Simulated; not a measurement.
# How the atoms of CaO vibrate

CaO in the hexagonal space group P6₃/mmc, a = 3.909 Å and c = 4.683 Å. Drawn is one of the zone-centre modes. The arrows give direction and relative size of each atom's displacement. Modes computed with LDA by linear response (a plane-wave cutoff of 420 eV and 9 × 9 × 6 k-points), at the computed lattice constants.

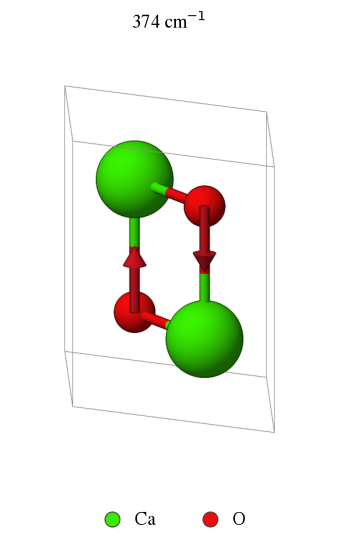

The mode at 374 cm⁻¹: O has 100 % of the kinetic energy. It absorbs no infrared light.

CaO normally takes another structure (Fm3̄m).

Run time: 74 s on 2 threads of Arm Neoverse V2, shared host (DFPT phonons, LDA, CaO, 4 atoms, k-mesh 9×9×6, cutoff 420 eV).
